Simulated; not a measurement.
# TeSeO₄: crystal structure

TeSeO₄ in the orthorhombic space group Ima2; a = 6.774 Å, b = 12.611 Å and c = 4.352 Å. This is the relaxed structure, by PBEsol.

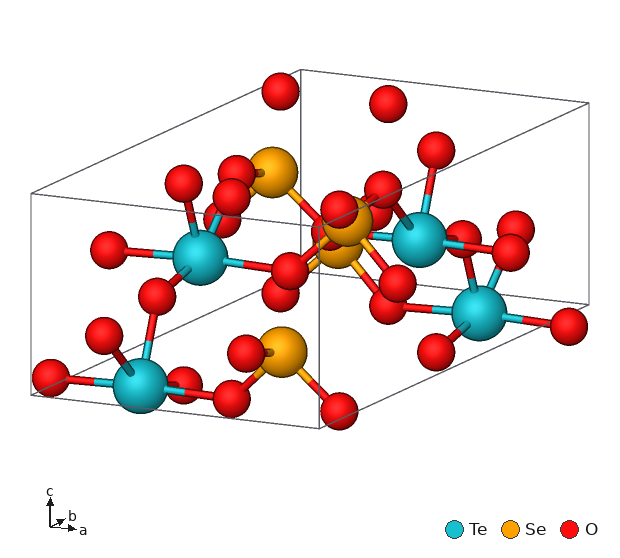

The frame is the conventional cell. Atoms beyond the cell are drawn where they complete the neighbours of those inside.

## Questions

1. How many O atoms surround each Te, and how far away?
2. How many O atoms surround each Se, and how far away?

## Answers

1. Five O, 1.93–2.24 Å away.
2. Three O, 1.70–1.74 Å away.

The run says nothing on whether this crystal structure is the stable one.

The run (cell relaxation, PBEsol, TeSeO4, 12 atoms, k-mesh 7×7×7, cutoff 420 eV) took 9.9 min on 1 thread of Arm Neoverse V2, shared host.
